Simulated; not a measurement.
# Structure of Gd

Gadolinium (Gd) (space group P6₃/mmc, No. 194), a = 3.563 Å and c = 5.706 Å. The picture shows the structure after relaxing cell and atoms with PBEsol.

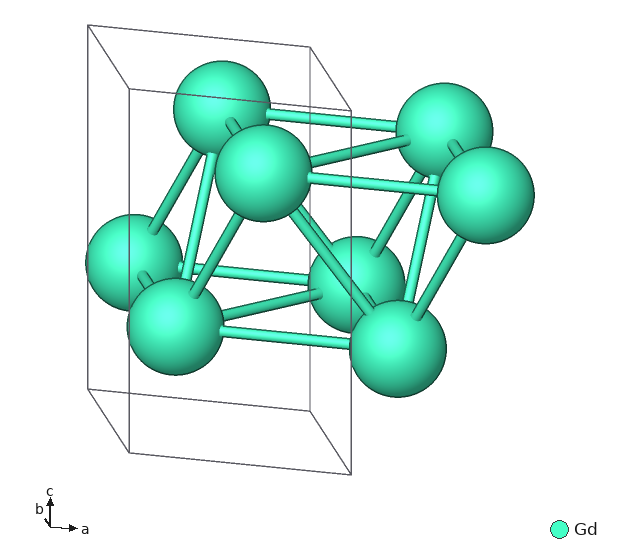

Thin lines mark the conventional cell.

Each Gd has twelve Gd neighbours, 3.52–3.56 Å away, at the corners of an anticuboctahedron.

With 2 formula units in a cell of 62.7 Å³ the density is 8.32 g/cm³.

The run (cell relaxation, PBEsol, spin-polarised, Gd, 2 atoms, k-mesh 12×12×6, cutoff 420 eV) took 21 s on 4 threads of Intel Xeon Platinum 8375C at 2.90GHz (Ice Lake), shared host.
